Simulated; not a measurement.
Geometry relaxation of Ti3N3Cl (part 1 of 3)

System: Ti3N3Cl (slab, 7 atoms in the cell).
Method: DFT PBE, scalar-relativistic, plane waves, PAW, PAW set soft_1, no spin polarisation.

The structure derives from an entry of the Crystallography Open Database. The input holds or restrains some coordinates.

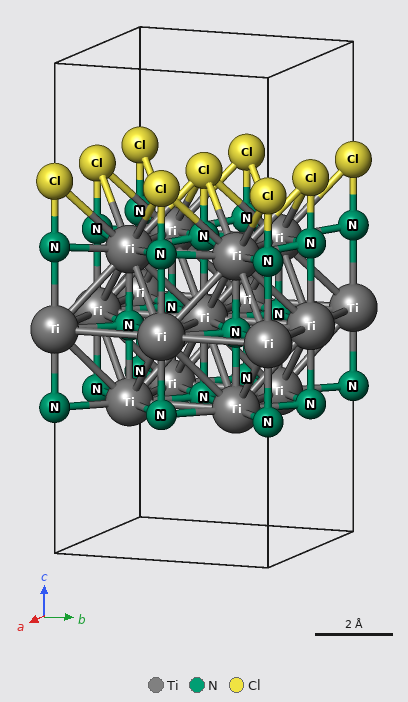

The structure as given in the input (ball-and-stick view of the 2 × 2 repeat of the cell, with the vacuum cut short, seen slightly off an axis). An atom can appear more than once, as a periodic image.

Input
```yaml
crystal:
  lattice:
    - [3.0028555065, 0.0, 0.0]
    - [0.0, 3.0028555065, 0.0]
    - [0.0, 0.0, 19.7584944474]
  atoms:
    - { symbol: Ti, position: [0.5, 0.5, 0.2024445744] }
    - { symbol: "N", position: [0.0, 0.0, 0.2024445744] }
    - { symbol: Ti, position: [0.0, 0.0, 0.3072496199] }
    - { symbol: "N", position: [0.5, 0.5, 0.3055678841] }
    - { symbol: Ti, position: [0.5, 0.5, 0.407677639] }
    - { symbol: "N", position: [0.0, 0.0, 0.4179718485] }
    - { symbol: Cl, position: [0.0, 0.0, 0.5060352384] }
basis:
  ecutwfc: 420
kpoints:
  mp_grid: { grid: [9, 9, 1] }
hamiltonian:
  xc: pbe
  pseudopotentials: { kind: paw, paw: { folder: soft_1 } }
scf:
  occupations: { method: gaussian, width: 0.1 }
output:
  forces: true
  eigenvalues: true
relax:
  adjacent_minimum: "off"
  f_tol: 0.025
  max_steps: 16
  constraints: [{ sites: [0, 1, 2, 3, 4, 5] }, { sites: [6], fix: xy }]
efield:
  axis: 3
  dipole_correction: true
  ramp_width: 0.04
```

Hardware: 2 threads of Arm Neoverse V2, 24 GiB of memory available, shared host.

Run as:
```bash
dft run input.yaml --threads 2 --pin off --max-ram 6144MiB --backend cpu --events-out ev --progress --plain --runs-dir out
```

Log
```
Engine: dft, aarch64-unknown-linux-gnu
Pseudopotentials: kind: paw
Pseudopotential: Ti, paw, valence charge 12, recommended cutoff 420 eV (normal), [file]
Pseudopotential: N, paw, valence charge 5, recommended cutoff 420 eV (normal), [file]
Pseudopotential: Cl, paw, valence charge 7, recommended cutoff 420 eV (normal), [file]
Functional definition: PBE
  parameter kappa = 0.804
  parameter beta = 0.06672455060314922
  exchange = pbe_x(kappa = kappa, mu = beta*pi^2/3)
  correlation = pbe_c(beta = beta)
Crystal: 7 atoms, lattice volume = 178.165 Å³
Basis set: ecut = 420 eV, 3379 PW (Γ), exchange–correlation on 48×48×270 points (8 copies of the dense FFT grid, shifted against one another)
Bands: 36, of which v1, the nominal top of the filled ones, is band 29 counted from 1 (28 counted from 0)
Symmetry: 8 space group operations
Space group: P4mm (ITA 99), of the structure as read, at distance tolerance 5.6e-5 Å
k-points: 15 of 81
Non-local potential: Ti, projectors of the file, l = 0: 3, l = 1: 2, l = 2: 3, l = 3: 1
Non-local potential: N, projectors of the file, l = 0: 2, l = 1: 2, l = 2: 1
Non-local potential: Cl, projectors of the file, l = 0: 2, l = 1: 2, l = 2: 1
PAW form: soft (Blöchl's): semilocal exchange-correlation on the pseudo side does not see the compensation charge
PAW one-centre angular grid: Ti, 590 points (default); XC on 64 Gauss nodes
PAW one-centre angular grid: N, 110 points (default); XC on 64 Gauss nodes
PAW one-centre angular grid: Cl, 110 points (default); XC on 64 Gauss nodes
Initial density: superposition of atomic densities (neutral atoms: chi_scale 0, normalization atom)
Initial wavefunctions: pseudopotential atomic-orbital guess
Functional: x = pbe(κ = 0.804, μ = 0.2195149727645171), c = pbe(β = 0.06672455060314922)
SCF iter   1: F=—  HF=-9746.307258 eV  |F-HF|=—  |Δ(HF+E_count)|=         —  Δρ=1.15e-1  dr2=5.63e1  ethr=3.10e-3  p=-0.000 e·Å  D=-2.37e-7 V/Å  ΔV_dip=0.00 eV  dr2_dipole=3.78e0  V_vac-E_F(+/−)=7.46/7.46 eV  ⟨swp⟩=8.1  Hψ=2903  notcnv=0
efield: sawtooth ramp at fractional position 0.8342 (placed from the atoms, in the widest stretch of the axis that holds none; the zero of the levels goes with the place), width 0.0400; the density the first Hamiltonian is built on has a dipole p = -0.000 e·Å; the dipole correction subtracts the counter field D = -2.37e-7 V/Å, which shifts the + side's vacuum level by +0.00 eV against the − side's; the planar-averaged density in the ramp window peaks in size at 4.2e-7 e/Å³
preconditioner: auto → LDOS  [metal: Δε(μ)=0.033 eV  Ē_g=10.124 eV  σ=0.100 eV  W_gap=0.18  n_scr=34 (ndim 8)  ℏωp=16.2 eV  f_vac=0.517  D(μ)=4.79/eV (n_scr^D=32)  β→1.0]
SCF iter   2: F=—  HF=-9741.325618 eV  |F-HF|=—  |Δ(HF+E_count)|=    4.98e0  Δρ=9.59e-2  dr2=5.81e1  ethr=3.10e-3  p=-0.211 e·Å  D=-2.14e-1 V/Å  ΔV_dip=4.23 eV  dr2_dipole=2.73e1  V_vac-E_F(+/−)=3.50/-0.73 eV  ⟨swp⟩=9.9  Hψ=2427  notcnv=0  defer=28
SCF iter   3: F=—  HF=-9737.685506 eV  |F-HF|=—  |Δ(HF+E_count)|=    3.64e0  Δρ=3.28e-2  dr2=2.31e0  ethr=3.10e-3  p=-0.091 e·Å  D=-9.27e-2 V/Å  ΔV_dip=1.83 eV  dr2_dipole=7.94e-3  V_vac-E_F(+/−)=5.19/3.39 eV  ⟨swp⟩=6.9  Hψ=1731  notcnv=0  defer=31
SCF iter   4: F=—  HF=-9737.443482 eV  |F-HF|=—  |Δ(HF+E_count)|=   2.42e-1  Δρ=1.74e-2  dr2=1.29e0  ethr=3.10e-3  p=-0.033 e·Å  D=-3.32e-2 V/Å  ΔV_dip=0.66 eV  dr2_dipole=4.35e-3  V_vac-E_F(+/−)=4.77/4.11 eV  ⟨swp⟩=4.5  Hψ=1105  notcnv=0  defer=25
SCF iter   5: F=—  HF=-9737.272345 eV  |F-HF|=—  |Δ(HF+E_count)|=   1.71e-1  Δρ=5.38e-3  dr2=1.68e-1  ethr=2.22e-3  p=-0.049 e·Å  D=-4.93e-2 V/Å  ΔV_dip=0.97 eV  dr2_dipole=3.38e-3  V_vac-E_F(+/−)=4.53/3.56 eV  ⟨swp⟩=2.9  Hψ=993  notcnv=0  defer=23
SCF iter   6: F=—  HF=-9737.251570 eV  |F-HF|=—  |Δ(HF+E_count)|=   2.08e-2  Δρ=1.76e-3  dr2=1.40e-2  ethr=2.90e-4  p=-0.057 e·Å  D=-5.79e-2 V/Å  ΔV_dip=1.14 eV  dr2_dipole=1.09e-4  V_vac-E_F(+/−)=4.28/3.13 eV  ⟨swp⟩=2.4  Hψ=859  notcnv=0  defer=23
SCF iter   7: F=—  HF=-9737.251095 eV  |F-HF|=—  |Δ(HF+E_count)|=   4.75e-4  Δρ=1.11e-3  dr2=3.83e-3  ethr=2.41e-5  p=-0.068 e·Å  D=-6.87e-2 V/Å  ΔV_dip=1.36 eV  dr2_dipole=4.51e-4  V_vac-E_F(+/−)=4.21/2.85 eV  ⟨swp⟩=2.5  Hψ=862  notcnv=0  defer=23
SCF iter   8: F=—  HF=-9737.250790 eV  |F-HF|=—  |Δ(HF+E_count)|=   3.05e-4  Δρ=2.54e-4  dr2=1.63e-4  ethr=6.60e-6  p=-0.073 e·Å  D=-7.37e-2 V/Å  ΔV_dip=1.46 eV  dr2_dipole=1.73e-6  V_vac-E_F(+/−)=4.19/2.73 eV  ⟨swp⟩=2.4  Hψ=763  notcnv=0  defer=23
SCF iter   9: F=-9737.250806 eV  HF=-9737.250783 eV  |F-HF|=2.21e-5  |Δ(HF+E_count)|=   6.59e-6  Δρ=6.60e-5  dr2=1.03e-5  ethr=2.69e-8  p=-0.074 e·Å  D=-7.47e-2 V/Å  ΔV_dip=1.48 eV  dr2_dipole=1.18e-7  V_vac-E_F(+/−)=4.19/2.71 eV  ⟨swp⟩=17.2  Hψ=4006  notcnv=0
SCF 1 converged in 9 iterations: F = -9737.250806 eV  dr2 = 1.03e-5
  greatest PAW one-centre occupation: 0.999 electrons in one spin orbital (limit 2), on the Ti atom at site 0 (counted from 0), in its partial waves of l = 0
relax step   1: F+E_penalty+E_count = -9737.25080558 eV  Δ(F+E_penalty+E_count) = +0.000e0 eV  max|allowed force component| = 5.006e0 eV/Å  Δτ_max = 0.0000 Å  (9 SCF iters, dr2 threshold 1.56e-5 eV, accepted)
Initial density: handed on by an earlier stage of this run
Initial wavefunctions: those handed on with the density
iter 1 solved again at ethr=2.16e-3 eV; its pass at ethr=3.10e-3 eV (dr2=1.25e0 eV) is discarded
SCF iter   1: F=—  HF=-9737.735985 eV  |F-HF|=—  |Δ(HF+E_count)|=         —  Δρ=9.61e-3  dr2=1.37e0  ethr=2.16e-3  p=-0.074 e·Å  D=-7.47e-2 V/Å  ΔV_dip=1.48 eV  dr2_dipole=6.94e-1  V_vac-E_F(+/−)=4.30/2.82 eV  ⟨swp⟩=1.0  Hψ=1867  notcnv=0  defer=25
efield: sawtooth ramp at fractional position 0.8342 (handed on by an earlier solve), width 0.0400; the density the first Hamiltonian is built on has a dipole p = -0.074 e·Å; the dipole correction subtracts the counter field D = -7.47e-2 V/Å, which shifts the + side's vacuum level by +1.48 eV against the − side's; the planar-averaged density in the ramp window peaks in size at 3.3e-6 e/Å³
preconditioner: auto → LDOS  [metal: Δε(μ)=0.118 eV  Ē_g=8.584 eV  σ=0.100 eV  W_gap=0.49  n_scr=34 (ndim 8)  ℏωp=16.2 eV  f_vac=0.531  D(μ)=2.53/eV (n_scr^D=10)  β→1.0]
SCF iter   2: F=—  HF=-9737.786860 eV  |F-HF|=—  |Δ(HF+E_count)|=   5.09e-2  Δρ=1.24e-2  dr2=2.35e0  ethr=2.16e-3  p=-0.169 e·Å  D=-1.71e-1 V/Å  ΔV_dip=3.39 eV  dr2_dipole=1.34e0  V_vac-E_F(+/−)=5.82/2.43 eV  ⟨swp⟩=3.8  Hψ=981  notcnv=0  defer=23
SCF iter   3: F=—  HF=-9737.659214 eV  |F-HF|=—  |Δ(HF+E_count)|=   1.28e-1  Δρ=3.14e-3  dr2=1.18e-1  ethr=2.16e-3  p=-0.127 e·Å  D=-1.29e-1 V/Å  ΔV_dip=2.55 eV  dr2_dipole=6.60e-2  V_vac-E_F(+/−)=5.19/2.64 eV  ⟨swp⟩=2.3  Hψ=790  notcnv=0  defer=24
SCF iter   4: F=—  HF=-9737.648082 eV  |F-HF|=—  |Δ(HF+E_count)|=   1.11e-2  Δρ=5.42e-4  dr2=1.66e-3  ethr=2.04e-4  p=-0.112 e·Å  D=-1.13e-1 V/Å  ΔV_dip=2.24 eV  dr2_dipole=7.11e-4  V_vac-E_F(+/−)=4.92/2.68 eV  ⟨swp⟩=2.3  Hψ=809  notcnv=0  defer=25
SCF iter   5: F=—  HF=-9737.648321 eV  |F-HF|=—  |Δ(HF+E_count)|=   2.39e-4  Δρ=3.18e-4  dr2=3.33e-4  ethr=2.87e-6  p=-0.110 e·Å  D=-1.12e-1 V/Å  ΔV_dip=2.22 eV  dr2_dipole=1.56e-5  V_vac-E_F(+/−)=4.90/2.69 eV  ⟨swp⟩=2.7  Hψ=868  notcnv=0  defer=25
SCF iter   6: F=—  HF=-9737.648292 eV  |F-HF|=—  |Δ(HF+E_count)|=   2.82e-5  Δρ=1.52e-4  dr2=9.34e-5  ethr=1.72e-7  p=-0.110 e·Å  D=-1.12e-1 V/Å  ΔV_dip=2.22 eV  dr2_dipole=2.16e-5  V_vac-E_F(+/−)=4.91/2.69 eV  ⟨swp⟩=12.2  Hψ=3024  notcnv=0
SCF iter   7: F=-9737.648275 eV  HF=-9737.648286 eV  |F-HF|=1.02e-5  |Δ(HF+E_count)|=   6.64e-6  Δρ=4.34e-5  dr2=7.49e-6  ethr=1.61e-7  p=-0.110 e·Å  D=-1.12e-1 V/Å  ΔV_dip=2.21 eV  dr2_dipole=4.46e-6  V_vac-E_F(+/−)=4.91/2.70 eV  ⟨swp⟩=8.0  Hψ=2208  notcnv=0
SCF 2 converged in 7 iterations: F = -9737.648275 eV  dr2 = 7.49e-6
relax step   2: F+E_penalty+E_count = -9737.64827547 eV  Δ(F+E_penalty+E_count) = -3.975e-1 eV  max|allowed force component| = 3.867e0 eV/Å  Δτ_max = 0.0899 Å  (7 SCF iters, dr2 threshold 1.00e-4 eV, accepted)
SCF iter   1: F=—  HF=-9738.522119 eV  |F-HF|=—  |Δ(HF+E_count)|=         —  Δρ=1.76e-2  dr2=4.35e0  ethr=3.10e-3  p=-0.110 e·Å  D=-1.12e-1 V/Å  ΔV_dip=2.21 eV  dr2_dipole=2.12e0  V_vac-E_F(+/−)=5.01/2.79 eV  ⟨swp⟩=4.3  Hψ=1430  notcnv=0  defer=11
efield: sawtooth ramp at fractional position 0.8342 (handed on by an earlier solve), width 0.0400; the density the first Hamiltonian is built on has a dipole p = -0.110 e·Å; the dipole correction subtracts the counter field D = -1.12e-1 V/Å, which shifts the + side's vacuum level by +2.21 eV against the − side's; the planar-averaged density in the ramp window peaks in size at 8.2e-6 e/Å³
preconditioner: auto → LDOS  [metal: Δε(μ)=0.011 eV  Ē_g=8.304 eV  σ=0.100 eV  W_gap=0.06  n_scr=34 (ndim 8)  ℏωp=16.2 eV  f_vac=0.521  D(μ)=3.21/eV (n_scr^D=10)  β→1.0]
SCF iter   2: F=—  HF=-9739.123625 eV  |F-HF|=—  |Δ(HF+E_count)|=   6.02e-1  Δρ=4.56e-2  dr2=4.31e1  ethr=3.10e-3  p=-0.287 e·Å  D=-2.91e-1 V/Å  ΔV_dip=5.75 eV  dr2_dipole=2.30e1  V_vac-E_F(+/−)=7.80/2.05 eV  ⟨swp⟩=3.3  Hψ=905  notcnv=0  defer=21  recentre
SCF iter   3: F=—  HF=-9738.353577 eV  |F-HF|=—  |Δ(HF+E_count)|=   7.70e-1  Δρ=1.12e-2  dr2=2.21e0  ethr=3.10e-3  p=-0.136 e·Å  D=-1.38e-1 V/Å  ΔV_dip=2.72 eV  dr2_dipole=1.11e0  V_vac-E_F(+/−)=5.49/2.76 eV  ⟨swp⟩=2.7  Hψ=861  notcnv=0  defer=15
SCF iter   4: F=—  HF=-9738.238750 eV  |F-HF|=—  |Δ(HF+E_count)|=   1.15e-1  Δρ=3.95e-3  dr2=3.98e-1  ethr=3.10e-3  p=-0.161 e·Å  D=-1.64e-1 V/Å  ΔV_dip=3.23 eV  dr2_dipole=2.24e-1  V_vac-E_F(+/−)=5.95/2.72 eV  ⟨swp⟩=1.8  Hψ=713  notcnv=0  defer=17
SCF iter   5: F=—  HF=-9738.219782 eV  |F-HF|=—  |Δ(HF+E_count)|=   1.90e-2  Δρ=3.25e-3  dr2=1.99e-1  ethr=6.87e-4  p=-0.172 e·Å  D=-1.75e-1 V/Å  ΔV_dip=3.45 eV  dr2_dipole=1.02e-1  V_vac-E_F(+/−)=6.14/2.69 eV  ⟨swp⟩=1.8  Hψ=678  notcnv=0  defer=22
SCF iter   6: F=—  HF=-9738.211514 eV  |F-HF|=—  |Δ(HF+E_count)|=   8.27e-3  Δρ=1.68e-3  dr2=5.17e-2  ethr=3.43e-4  p=-0.176 e·Å  D=-1.79e-1 V/Å  ΔV_dip=3.53 eV  dr2_dipole=2.62e-2  V_vac-E_F(+/−)=6.18/2.65 eV  ⟨swp⟩=1.3  Hψ=519  notcnv=0  defer=22
SCF iter   7: F=—  HF=-9738.209277 eV  |F-HF|=—  |Δ(HF+E_count)|=   2.24e-3  Δρ=5.18e-4  dr2=5.38e-3  ethr=8.92e-5  p=-0.181 e·Å  D=-1.84e-1 V/Å  ΔV_dip=3.63 eV  dr2_dipole=2.69e-3  V_vac-E_F(+/−)=6.22/2.59 eV  ⟨swp⟩=1.7  Hψ=690  notcnv=0  defer=22
SCF iter   8: F=—  HF=-9738.209107 eV  |F-HF|=—  |Δ(HF+E_count)|=   1.71e-4  Δρ=1.33e-4  dr2=7.80e-5  ethr=9.27e-6  p=-0.179 e·Å  D=-1.81e-1 V/Å  ΔV_dip=3.59 eV  dr2_dipole=2.43e-5  V_vac-E_F(+/−)=6.18/2.59 eV  ⟨swp⟩=1.9  Hψ=628  notcnv=0  defer=20
SCF iter   9: F=—  HF=-9738.209129 eV  |F-HF|=—  |Δ(HF+E_count)|=   2.21e-5  Δρ=8.68e-5  dr2=1.01e-4  ethr=1.34e-7  p=-0.178 e·Å  D=-1.81e-1 V/Å  ΔV_dip=3.58 eV  dr2_dipole=5.46e-5  V_vac-E_F(+/−)=6.17/2.59 eV  ⟨swp⟩=13.9  Hψ=2746  notcnv=0
SCF iter  10: F=-9738.209122 eV  HF=-9738.209122 eV  |F-HF|=7.91e-7  |Δ(HF+E_count)|=   6.49e-6  Δρ=2.10e-5  dr2=9.81e-7  ethr=1.34e-7  p=-0.179 e·Å  D=-1.81e-1 V/Å  ΔV_dip=3.58 eV  dr2_dipole=2.10e-8  V_vac-E_F(+/−)=6.17/2.59 eV  ⟨swp⟩=5.3  Hψ=2233  notcnv=0
SCF 3 converged in 10 iterations: F = -9738.209122 eV  dr2 = 9.81e-7
  greatest PAW one-centre occupation: 0.999 electrons in one spin orbital (limit 2), on the Ti atom at site 4 (counted from 0), in its partial waves of l = 0
relax step   3: F+E_penalty+E_count = -9738.20912155 eV  Δ(F+E_penalty+E_count) = -5.608e-1 eV  max|allowed force component| = 1.863e0 eV/Å  Δτ_max = 0.2000 Å  (10 SCF iters, dr2 threshold 1.00e-4 eV, accepted)
```
